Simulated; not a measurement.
## Y_Ca in CaO (Fm-3m), charge +1

One charge state (+1) of a substitutional impurity in CaO (Fm-3m), run in a cell of 54 host atoms with 1 Ca taken out and 1 Y put in.

Calculated with an electronic-structure code; plane-wave PAW DFT, r2SCAN; relaxation and single points of a defect supercell at fixed charge in a uniform background.

## 1. The structure

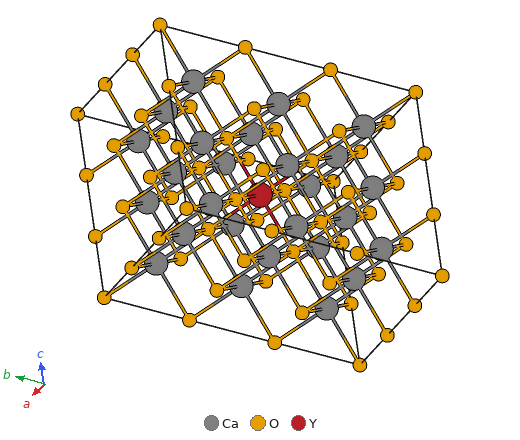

The cell as given, from a free direction (calcium grey, oxygen orange, yttrium red). Bonds to atoms that aren't drawn are left out. Some periodic images of atoms are drawn too.

The cell holds 54 atoms: 26 Ca, 27 O and 1 Y. Its edges and angles: a = 10.173 Å, b = 10.173 Å, c = 10.173 Å, α = 60.0°, β = 60.0°, γ = 60.0°. It derives from CaO (space group Fm-3m). Nearest the centre at fractional (0.667, 0.667, 0.333): Y51 at 0.00 Å, O28 at 2.40 Å, O44 at 2.40 Å, O32 at 2.40 Å, O34 at 2.40 Å, O46 at 2.40 Å, O50 at 2.40 Å, Ca21 at 3.39 Å. The cell carries charge +1.

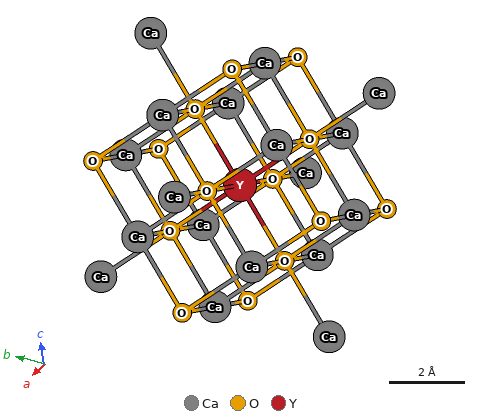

The atoms within 5 Å of the centre.

Structure file:

```xyz
54
Lattice="0.0000 7.1931 7.1931 7.1931 0.0000 7.1931 7.1931 7.1931 0.0000" Properties=species:S:1:pos:R:3 pbc="T T T"
Ca    0.0000    0.0000    0.0000
O     2.3977    2.3977    2.3977
Ca    2.3977    2.3977    0.0000
O     4.7954    4.7954    2.3977
Ca    4.7954    4.7954    0.0000
O     7.1931    7.1931    2.3977
Ca    2.3977    0.0000    2.3977
O     4.7954    2.3977    4.7954
Ca    4.7954    2.3977    2.3977
O     7.1931    4.7954    4.7954
Ca    7.1931    4.7954    2.3977
O     9.5908    7.1931    4.7954
Ca    4.7954    0.0000    4.7954
O     7.1931    2.3977    7.1931
Ca    7.1931    2.3977    4.7954
O     9.5908    4.7954    7.1931
Ca    9.5908    4.7954    4.7954
O    11.9885    7.1931    7.1931
Ca    0.0000    2.3977    2.3977
O     2.3977    4.7954    4.7954
Ca    2.3977    4.7954    2.3977
O     4.7954    7.1931    4.7954
Ca    4.7954    7.1931    2.3977
O     7.1931    9.5908    4.7954
Ca    2.3977    2.3977    4.7954
O     4.7954    4.7954    7.1931
Ca    4.7954    4.7954    4.7954
O     7.1931    7.1931    7.1931
Ca    7.1931    7.1931    4.7954
O     9.5908    9.5908    7.1931
Ca    4.7954    2.3977    7.1931
O     7.1931    4.7954    9.5908
Ca    7.1931    4.7954    7.1931
O     9.5908    7.1931    9.5908
Ca    9.5908    7.1931    7.1931
O    11.9885    9.5908    9.5908
Ca    0.0000    4.7954    4.7954
O     2.3977    7.1931    7.1931
Ca    2.3977    7.1931    4.7954
O     4.7954    9.5908    7.1931
Ca    4.7954    9.5908    4.7954
O     7.1931   11.9885    7.1931
Ca    2.3977    4.7954    7.1931
O     4.7954    7.1931    9.5908
Ca    4.7954    7.1931    7.1931
O     7.1931    9.5908    9.5908
Ca    7.1931    9.5908    7.1931
O     9.5908   11.9885    9.5908
Ca    4.7954    4.7954    9.5908
O     7.1931    7.1931   11.9885
Y     7.1931    7.1931    9.5908
O     9.5908    9.5908   11.9885
Ca    9.5908    9.5908    9.5908
O    11.9885   11.9885   11.9885
```

Known beforehand: the electronic dielectric constant, 3.85, and the static one, 16.67, computed on the host (DFPT, PBEsol, on the r2SCAN cell), and a cell off the functional's own equilibrium shifts the ionic part.

The cell's shortest repeat is 10.2 Å.

## 2. Geometry, r2SCAN

Random displacements of about 0.05 Å break the site symmetry at the start, so that the relaxation can reach a distorted minimum if there is one. Forces are taken at one point at (¼, ¼, ¼). The cell holds 1 electron fewer than the neutral one, with a uniform background that keeps it neutral on the whole.

Input file qp1.relax/input.yaml:

```yaml
crystal:
  lattice:
    - [0.0, 2.39769239, 2.39769239]
    - [2.39769239, 0.0, 2.39769239]
    - [2.39769239, 2.39769239, 0.0]
  atoms:
    - { symbol: Ca, position: [0.0, 0.0, 0.0] }
    - { symbol: O, position: [0.5, 0.5, 0.5] }
  supercell: [3, 3, 3]
  defects: [{ substitution: { at: 50, symbol: "Y" } }]
total_charge: 1
basis:
  ecutwfc: 500
  xc_grid: 2
hamiltonian:
  xc: r2scan
  pseudopotentials: { kind: paw, paw: { folder: soft_1 } }
kpoints:
  mp_grid: { grid: [1, 1, 1], shift: [0.25, 0.25, 0.25] }
scf:
  occupations: { method: fixed }
  max_iter: 100
output:
  forces: true
  charged_corrections: { epsilon: 3.85, static_epsilon: 16.67 }
relax:
  f_tol: 0.02
  max_steps: 80
  random_displacement: { amplitude: 0.05, seed: 7270 }
checkpoint:
  write: "../qp1.relax.run"
  compress: false
  write_wavefunctions: true
  write_every: 100000
```

Command:

```bash
dft run input.yaml --threads 4 --pin off --max-ram 7536MiB --backend cpu --events-out ev --progress --plain --runs-dir out
```

Numbers of over 12 decimals in the logs are rounded to 6 here.

The program printed:

```text
[... repeated set-up lines and file paths are left out, and long positions are rounded to six places ...]
Engine: dft, aarch64-unknown-linux-gnu
Pseudopotentials: kind: paw
Pseudopotential: Ca, paw, valence charge 10, recommended cutoff 500 eV (meta_gga), soft_1/Ca.paw
Pseudopotential: O, paw, valence charge 6, recommended cutoff 500 eV (meta_gga), soft_1/O.paw
Pseudopotential: Y, paw, valence charge 11, recommended cutoff 500 eV (meta_gga), soft_1/Y.paw
Functional definition: r2SCAN
  parameter k0 = 0.174
  parameter k1 = 0.065
  parameter a1 = 4.9479
  exchange = r2scan_x(k0 = k0, k1 = k1, a1 = a1)
  correlation = r2scan_c
Crystal: 54 atoms, lattice volume = 744.345 Å³
Basis set: ecut = 500 eV, 18883 PW (Γ), exchange–correlation on 150×150×150 points (8 copies of the dense FFT grid, shifted against one another)
Bands: 270, of which v1, the nominal top of the filled ones, is band 216 counted from 1 (215 counted from 0)
Symmetry: 1 space group operations
k-points: 1
Non-local potential: Ca, projectors of the file, l = 0: 3, l = 1: 2, l = 2: 2
Non-local potential: O, projectors of the file, l = 0: 2, l = 1: 2, l = 2: 1
Non-local potential: Y, projectors of the file, l = 0: 3, l = 1: 2, l = 2: 2, l = 3: 1
PAW form: soft (Blöchl's): semilocal exchange-correlation on the pseudo side does not see the compensation charge
PAW frozen core: Ca, regenerated for the run's functional (the file was generated under x = pbe(κ = 0.804, μ = 0.219515), c = pbe(β = 0.066725))
PAW frozen core: O, regenerated for the run's functional (the file was generated under x = pbe(κ = 0.804, μ = 0.219515), c = pbe(β = 0.066725))
PAW frozen core: Y, regenerated for the run's functional (the file was generated under x = pbe(κ = 0.804, μ = 0.219515), c = pbe(β = 0.066725))
PAW one-centre angular grid: Ca, 302 points (default); XC on 160 Gauss nodes
PAW one-centre angular grid: O, 302 points (default); XC on 160 Gauss nodes
PAW one-centre angular grid: Y, 590 points (default); XC on 160 Gauss nodes
Initial density: superposition of atomic densities (chi_scale 0.1, normalization cell, long waves kept (reshape's long-wave potential 0.05 eV rms))
Initial wavefunctions: pseudopotential atomic-orbital guess
Functional: x = r2scan, c = r2scan; τ floored in thin density (d = 2e-4 eV/Å³)
SCF iter   1: F=—  HF=-66692.642865 eV  |F-HF|=—  |Δ(HF+E_count)|=         —  Δρ=8.37e-2  dr2=4.67e1  dr2_τ=1.17e0  ethr=3.10e-3  ⟨swp⟩=6.0  Hψ=836  notcnv=0  defer=54
preconditioner: auto → Resta (q_TF=auto, 2.492 Å⁻¹)  ε∞=3.1  [insulator: Δε(μ)=3.275 eV  Ē_g=18.284 eV  n_scr=180 (ndim 8)  ℏωp=26.5 eV  f_vac=0.000  ε∞_Penn≈3.1]
SCF iter   2: F=—  HF=-66687.945785 eV  |F-HF|=—  |Δ(HF+E_count)|=    4.70e0  Δρ=3.48e-2  dr2=1.06e1  dr2_τ=1.34e0  ethr=3.10e-3  ⟨swp⟩=4.0  Hψ=527  notcnv=0  defer=51
SCF iter   3: F=—  HF=-66687.700995 eV  |F-HF|=—  |Δ(HF+E_count)|=   2.45e-1  Δρ=1.77e-2  dr2=2.31e0  dr2_τ=1.95e-1  ethr=2.46e-3  ⟨swp⟩=4.0  Hψ=386  notcnv=0  defer=49
SCF iter   4: F=—  HF=-66688.507438 eV  |F-HF|=—  |Δ(HF+E_count)|=   8.06e-1  Δρ=7.24e-3  dr2=4.56e-1  dr2_τ=1.63e-2  ethr=5.35e-4  ⟨swp⟩=3.0  Hψ=294  notcnv=0  defer=51
SCF iter   5: F=—  HF=-66688.562663 eV  |F-HF|=—  |Δ(HF+E_count)|=   5.52e-2  Δρ=1.73e-3  dr2=2.29e-2  dr2_τ=1.33e-3  ethr=1.06e-4  ⟨swp⟩=5.0  Hψ=446  notcnv=0  defer=52
SCF iter   6: F=—  HF=-66688.563518 eV  |F-HF|=—  |Δ(HF+E_count)|=   8.55e-4  Δρ=5.52e-4  dr2=2.00e-3  dr2_τ=2.07e-4  ethr=5.30e-6  ⟨swp⟩=3.0  Hψ=413  notcnv=0  defer=52
SCF iter   7: F=—  HF=-66688.565028 eV  |F-HF|=—  |Δ(HF+E_count)|=   1.51e-3  Δρ=1.04e-4  dr2=4.22e-5  dr2_τ=8.50e-6  ethr=4.64e-7  ⟨swp⟩=2.0  Hψ=379  notcnv=0  defer=52
SCF iter   8: F=-66688.565055 eV  HF=-66688.565056 eV  |F-HF|=1.57e-6  |Δ(HF+E_count)|=   2.85e-5  Δρ=2.86e-5  dr2=4.18e-6  dr2_τ=6.64e-7  ethr=2.31e-9  ⟨swp⟩=4.0  Hψ=787  notcnv=0
SCF 1 converged in 8 iterations: F = -66688.565055 eV  dr2 = 4.18e-6
  greatest PAW one-centre occupation: 0.996 electrons in one spin orbital (limit 2), on the Y atom at site 50 (counted from 0), in its partial waves of l = 0
relax step   1: F+E_penalty+E_count = -66688.56505485 eV  Δ(F+E_penalty+E_count) = +0.000e0 eV  max|allowed force component| = 1.801e0 eV/Å  Δτ_max = 0.0000 Å  (8 SCF iters, dr2 threshold 1.00e-5 eV, accepted)
[... the SCF cycles and remarks between the steps are left out from here to the last step ...]
relax step   2: F+E_penalty+E_count = -66688.91214452 eV  Δ(F+E_penalty+E_count) = -3.471e-1 eV  max|allowed force component| = 1.360e0 eV/Å  Δτ_max = 0.1975 Å  (6 SCF iters, dr2 threshold 1.00e-4 eV, accepted)
relax step   3: F+E_penalty+E_count = -66689.72581593 eV  Δ(F+E_penalty+E_count) = -8.137e-1 eV  max|allowed force component| = 5.566e-2 eV/Å  Δτ_max = 0.0864 Å  (6 SCF iters, dr2 threshold 1.00e-4 eV, accepted)
relax step   4: F+E_penalty+E_count = -66689.72581954 eV  Δ(F+E_penalty+E_count) = -3.606e-6 eV  max|allowed force component| = 5.536e-2 eV/Å  Δτ_max = 0.0000 Å  (4 SCF iters, accepted)
SCF iter   1: F=—  HF=-66689.721841 eV  |F-HF|=—  |Δ(HF+E_count)|=         —  Δρ=5.28e-4  dr2=2.24e-3  dr2_τ=2.51e-2  ethr=7.27e-6  ⟨swp⟩=5.0  Hψ=481  notcnv=0  defer=52
SCF iter   2: F=—  HF=-66689.726937 eV  |F-HF|=—  |Δ(HF+E_count)|=   5.10e-3  Δρ=2.48e-4  dr2=5.22e-4  dr2_τ=4.72e-5  ethr=5.19e-7  ⟨swp⟩=2.0  Hψ=505  notcnv=0  defer=52
SCF iter   3: F=—  HF=-66689.726828 eV  |F-HF|=—  |Δ(HF+E_count)|=   1.10e-4  Δρ=1.37e-4  dr2=1.07e-4  dr2_τ=1.85e-5  ethr=1.21e-7  ⟨swp⟩=2.0  Hψ=408  notcnv=0  defer=51
SCF iter   4: F=—  HF=-66689.726831 eV  |F-HF|=—  |Δ(HF+E_count)|=   3.18e-6  Δρ=3.62e-5  dr2=5.83e-6  dr2_τ=1.29e-6  ethr=2.49e-8  ⟨swp⟩=2.0  Hψ=330  notcnv=0  defer=48
SCF iter   5: F=—  HF=-66689.728321 eV  |F-HF|=—  |Δ(HF+E_count)|=   1.49e-3  Δρ=7.90e-6  dr2=5.32e-7  dr2_τ=1.09e-7  ethr=1.35e-9  ⟨swp⟩=2.0  Hψ=408  notcnv=0  defer=48
SCF iter   6: F=-66689.728321 eV  HF=-66689.728321 eV  |F-HF|=2.09e-8  |Δ(HF+E_count)|=   8.64e-8  Δρ=2.95e-6  dr2=3.88e-8  dr2_τ=4.54e-9  ethr=2.31e-11  ⟨swp⟩=4.0  Hψ=718  notcnv=0
SCF 5 converged in 6 iterations: F = -66689.728321 eV  dr2 = 3.88e-8
relax step   5: F+E_penalty+E_count = -66689.72832126 eV  Δ(F+E_penalty+E_count) = -2.502e-3 eV  max|allowed force component| = 5.220e-3 eV/Å  Δτ_max = 0.0079 Å  (6 SCF iters, accepted)
NSCF: frozen V_eff on 1 k-points
the band table was solved once a step of the walk had ended and its energy, with any forces and stress, was formed, with the checks that follow a solve (1248 applications of the Hamiltonian). They found nothing against the state; [...]
iter 1 solved again at ethr=9.02e-12 eV; its pass at ethr=3.10e-3 eV (dr2=3.90e-8 eV) is discarded
SCF iter   1: F=—  HF=-66689.728321 eV  |F-HF|=—  |Δ(HF+E_count)|=         —  Δρ=2.95e-6  dr2=3.88e-8  dr2_τ=4.55e-9  ethr=9.02e-12  ⟨swp⟩=1.0  Hψ=751  notcnv=0
SCF iter   2: F=-66689.728321 eV  HF=-66689.728321 eV  |F-HF|=9.46e-9  |Δ(HF+E_count)|=   1.71e-8  Δρ=1.69e-6  dr2=1.37e-8  dr2_τ=1.72e-9  ethr=8.99e-12  ⟨swp⟩=3.0  Hψ=571  notcnv=0
SCF 6 converged in 2 iterations: F = -66689.728321 eV  dr2 = 1.37e-8
NSCF: frozen V_eff on 1 k-points
the band table was solved once a step of the walk had ended and its energy, with any forces and stress, was formed, with the checks that follow a solve (882 applications of the Hamiltonian). They found nothing against the state; [...]
SCF converged after 2 iterations
Free energy (F): -66689.728321 eV
Harris-Foulkes:  -66689.728321 eV  (|F-HF|=9.46e-9)
Internal energy: -66689.728321 eV  (E = F + TS)
E sigma→0 (E₀):  -66689.728321 eV
Fermi energy:    7.482910 eV
--- Per-component energies (eV) ---
  E_band       = -2997.666921
  E_kinetic    = 11571.264156
  E_local      = -23810.169151  (includes V_loc(G=0)·N_el)
  E_nonlocal   = 3748.306972
  E_hartree    = 7904.456409
  E_xc         = -5444.672114
  E_vxc        = -7736.345406  (∫ρ·V_xc dr)
  E_paw        = -29925.139752  (= ΣΔE_a)
  E_vpaw       = -3053.550388  (= ΣTr[D̂ρ^β])
  E_aug_tail   = 0.007171  (compensation charges beyond the density's cutoff)
  E_vtau       = 473.907062  (kinetic-family band-sum trace: ∫τ·v_τ [+ j·A + Jᵃ·Aᵃ] dr)
  E_ewald      = -30727.028346
  E_core_change = -6.753667  (= ΣΔE_core)
  E_smearing   = -0.000000  (= −TS)
  E_closure    = 0.000000  (closes the sum)
  E_deformation_potential = 19.450700  (in the stress; not in F)
  Σ components = -66689.728321   (vs F -66689.728321, Δ=0.00e0)
--- Forces (eV/Å), atoms counted from 1 ---
  atom   1  Ca    -0.00212512    -0.00217342     0.00410378
  atom   2  O     -0.00237687    -0.00236158     0.00026120
  [... 25 atoms left out ...]
  atom  28  O     -0.00152271     0.00079843     0.00492472
  [... 3 atoms left out ...]
  atom  32  O     -0.00006659     0.00404384     0.00084547
  atom  33  Ca    -0.00185145    -0.00007597     0.00038360
  atom  34  O     -0.00642141    -0.00208982     0.00021015
  atom  35  Ca     0.00049609    -0.00124481     0.00131574
  [... 8 atoms left out ...]
  atom  44  O      0.00292890    -0.00024766    -0.00039311
  atom  45  Ca     0.00048070    -0.00131006     0.00126731
  atom  46  O     -0.00132874    -0.00623042    -0.00067069
  [... 3 atoms left out ...]
  atom  50  O     -0.00083649    -0.00158895    -0.00435598
  atom  51  Y     -0.00140675    -0.00116308     0.00095700
  [... 3 atoms left out ...]
  max |Σ_I F_I| component: 7.26e-2 eV/Å
--- Charged-cell corrections in eV (Makov–Payne, q = +1.000 e, ε = 16.670) ---
  F (periodic)     = -66689.728321  (uncorrected; the corrections below are reported, never added to it)
  E_corr1          = +0.137647  (monopole, q²α_M/2εL)
  F Makov-Payne    = -66689.590674  (F + E_corr1; no measured alignment; for a localised charge, not one spread in a band: unchecked)
  no potential alignment in this run, which stands beside a crystal: run the host's input off dft write-host-input, and read the two finished runs by dft place-levels (neither reads a slab, a wire or a sheet, whose cell leaves a vacuum)
--- Band table (eV) ---
  k-point 0: bands = ["-33.3970", "-31.4649", "-31.4264", "-31.4211", [... 262 left out ...] "15.9815", "15.9816", "15.9848", "16.0436"]
--- Relaxed structure (5 steps of the walk, 5 accepted, 0 SCFs on fresh bases) ---
  F+E_penalty+E_count = -66689.72832126 eV   max|allowed force component| = 5.220e-3 eV/Å
  atoms:
    - { symbol: Ca, position: [0.000803, 0.000407, -0.001553] }
    - { symbol: O, position: [0.166998, 0.166623, 0.165180] }
    [... 25 atoms left out ...]
    - { symbol: O, position: [0.506315, 0.505979, 0.492951] }
    [... 3 atoms left out ...]
    - { symbol: O, position: [0.506348, 0.827270, 0.171637] }
    - { symbol: Ca, position: [0.331135, 0.666581, 0.332237] }
    - { symbol: O, position: [0.506303, 0.827243, 0.492941] }
    - { symbol: Ca, position: [0.331125, 0.666589, 0.668097] }
    [... 8 atoms left out ...]
    - { symbol: O, position: [0.827654, 0.505992, 0.171641] }
    - { symbol: Ca, position: [0.666959, 0.330749, 0.332254] }
    - { symbol: O, position: [0.827649, 0.505920, 0.492929] }
    [... 3 atoms left out ...]
    - { symbol: O, position: [0.827631, 0.827236, 0.171608] }
    - { symbol: Y, position: [0.666976, 0.666595, 0.332296] }
    [... 3 atoms left out ...]
```

The job ended after 84 s (4 threads of Arm Neoverse V1, shared host; peak memory 1.9 GiB).

The steps of the relaxation:

| step | energy less that of the first step (eV) | largest force component (eV/Å) |
| --- | --- | --- |
| 1 | 0.0000 | 1.8007 |
| 2 | -0.3471 | 1.3601 |
| 3 | -1.1608 | 0.0557 |
| 4 | -1.1608 | 0.0554 |
| 5 | -1.1633 | 0.0052 |

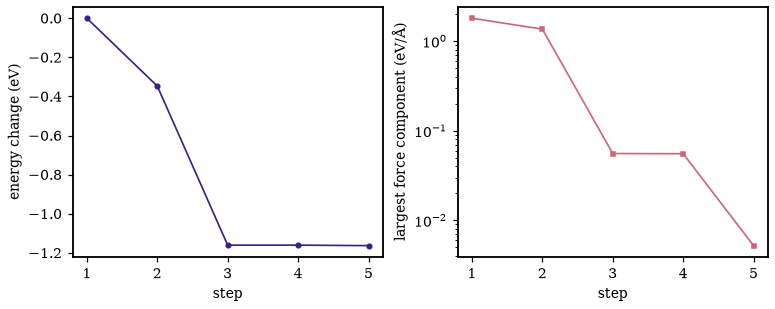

Energy and largest force along the relaxation.

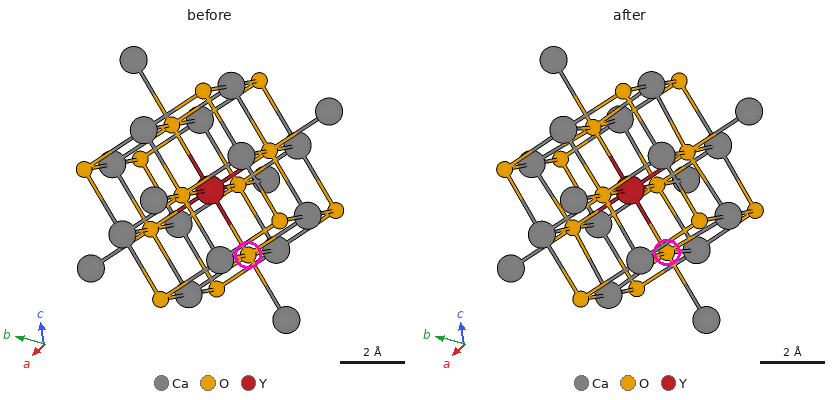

Before and after: the atoms that start within 5 Å of the centre. O44, which moves most, is ringed if it is among them.

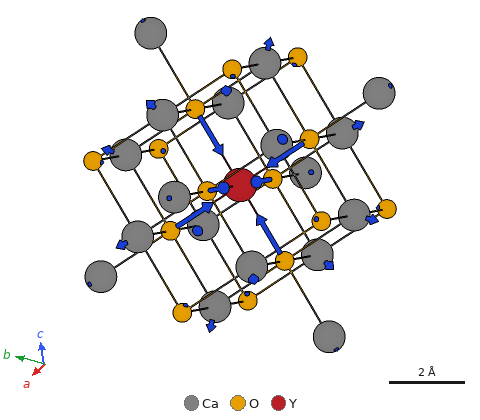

Displacements in the relaxation from the typed sites near the centre, exaggerated, the mean shift taken out; the longest in the cell stands for 0.09 Å.

The atoms that moved most (Å, from the sites as typed, ahead of the random displacement, the mean shift of all atoms taken out):

```csv
atom,dx,dy,dz,length
O44,0.087,0.000,0.000,0.087
O32,0.000,0.087,0.000,0.087
O50,0.000,0.000,-0.087,0.087
O28,0.000,0.000,0.087,0.087
O34,-0.086,0.000,0.000,0.086
O46,0.000,-0.086,0.000,0.086
Ca53,0.018,0.018,0.000,0.026
Ca33,0.000,-0.018,-0.018,0.026
```

The largest force component ends at 0.0052 eV/Å, within the tolerance of 0.02 eV/Å. The energy fell by 1.16 eV, counted from the randomly displaced start.

Neighbours of Y51 at the end:

```csv
atom,distance (Å)
O44,2.311
O28,2.311
O32,2.311
O34,2.311
O50,2.311
O46,2.311
Ca35,3.416
Ca47,3.416
Ca21,3.416
Ca9,3.416
Ca53,3.416
Ca13,3.416
Ca37,3.417
Ca39,3.417
Ca15,3.417
Ca45,3.417
```

(Part 1 of 2 ends here.)

[Logs are printed without paths, hosts, clocks, repeated set-up lines and the standing remarks that a program may print on its own settings, such as how far it seeks lower states.]

[Hosts, paths, dates, database ids (printed as entryN), source tags and the programs' standing remarks are cut or masked in the printed files.]

[A defect's name tells the site on which it was built; relaxed atoms can leave that site.]

[For some hosts the program warned that the k-mesh of the response run may be too coarse for force constants and the static dielectric constant; such warnings are not shown here.]
